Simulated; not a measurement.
# LiBr: how the functional changes the phonons

LiBr in the cubic space group Fm3̄m. Each set was computed at the lattice constants that its functional gives at zero pressure. Both runs share their settings: phonons by linear response on a 4 × 4 × 4 mesh of wavevectors (a plane-wave cutoff of 420 eV and 8 × 8 × 8 k-points).

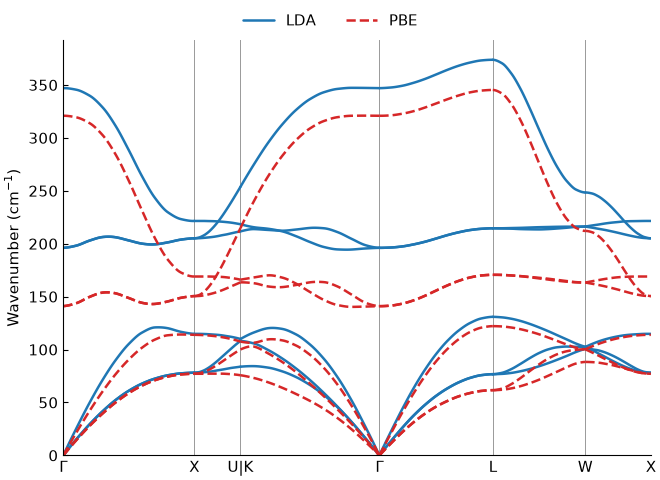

| functional | lattice constants | highest frequency on the path |
| --- | --- | --- |
| LDA | a = 5.310 Å | 374 cm⁻¹ |
| PBE | a = 5.511 Å | 345 cm⁻¹ |

LDA has the smaller cell and the higher top frequency, PBE the larger cell and the lower: 11.8 % more volume goes with a top frequency 7.6 % lower. At X the lowest branch lies at 78.1 cm⁻¹ (LDA) and 77.1 cm⁻¹ (PBE).

Measured cost of the runs behind these results (DFPT phonons, LiBr, 2 atoms, k-mesh 8×8×8, cutoff 420 eV, q-mesh 4×4×4), on shared hosts:

| level | hardware | wall time |
| --- | --- | --- |
| LDA | 4 threads of Arm Neoverse N1 | 67 s |
| PBE | 4 threads of Arm Neoverse V2 | 33 s |
